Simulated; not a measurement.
# Atoms in LiAsF₆

LiAsF₆ (space group R3̄, No. 148); a = 5.070 Å and c = 13.153 Å. This is the relaxed structure, by PBEsol.

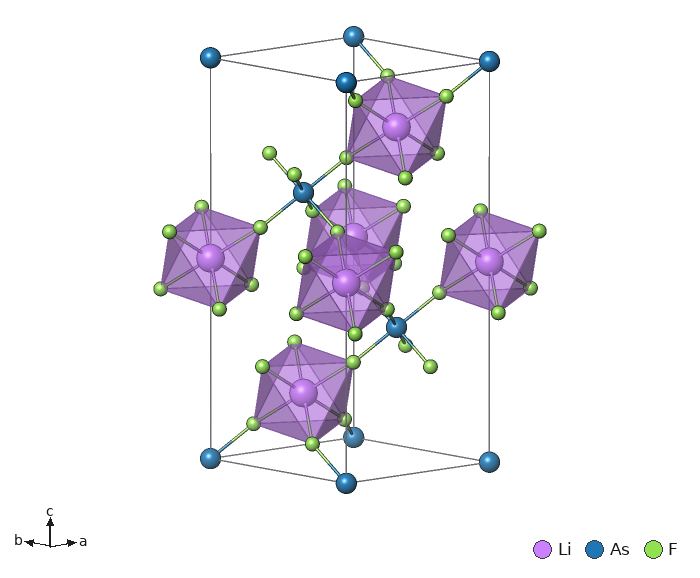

The Li atoms sit inside the shaded polyhedra. Thin lines mark the conventional cell. Atoms beyond the cell are drawn where they complete the neighbours of those inside.

Each Li has six F neighbours, 2.05 Å away, at the corners of a regular octahedron. Around each As lie six F, at the corners of a regular octahedron, 1.75 Å away. No two LiF₆ octahedra have an atom in common. No two AsF₆ octahedra have an atom in common. Each F is bound to one As and one Li. The bonds link all atoms into one three-dimensional net.

With 3 formula units in a cell of 292.8 Å³ the density is 3.33 g/cm³. The structure is taken as given: this run doesn't tell whether it is the form that the compound takes at room conditions.

The run (cell relaxation, PBEsol, LiAsF6, 8 atoms, k-mesh 7×7×7, cutoff 420 eV) took 2.7 min on 1 thread of Arm Neoverse V2, shared host.
